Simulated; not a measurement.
# Relaxation around Tl on the Mg site in MgF₂

Tl on the Mg site in MgF₂, a crystal with space group P4₂/mnm: charge state +1, in a supercell of 72 atoms whose total spin moment was set to 2 μB. The atoms were relaxed with PBEsol.

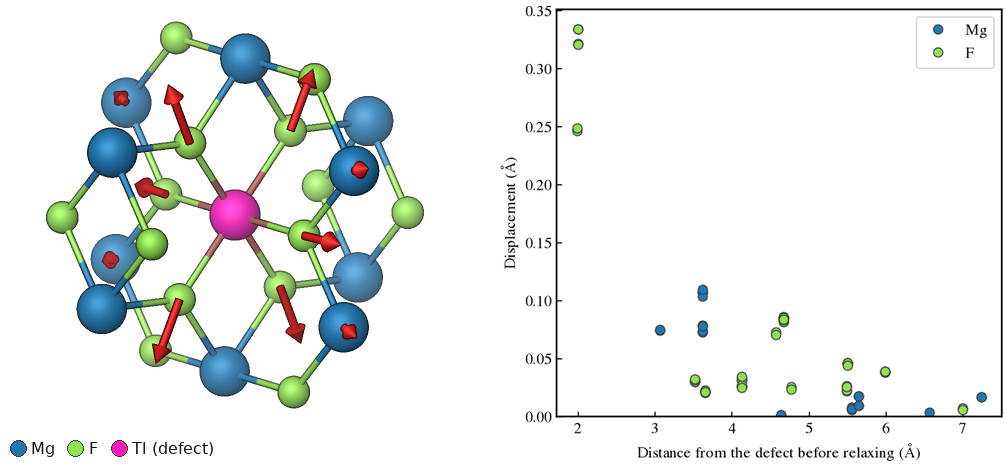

Left: the surroundings of the defect before relaxing, with arrows 4 times as long as the displacements. Right: how far each other atom moves.

The nearest neighbours of the Tl atom are six F. Their distance from it grows from 2.00 to 2.29 Å on average. They don't all do so alike: afterwards they lie between 2.24 and 2.32 Å away. The largest displacement of another atom is 0.33 Å; beyond 4.6 Å, half the shortest distance between a defect and its periodic image, no atom moves by more than 0.09 Å.

The run (relaxation of atoms, PBEsol, spin-polarised, Mg23TlF48, 72 atoms, charge +1, k-mesh 1×1×1, cutoff 420 eV) took 4.1 min on 4 threads of Arm Neoverse V1, shared host.
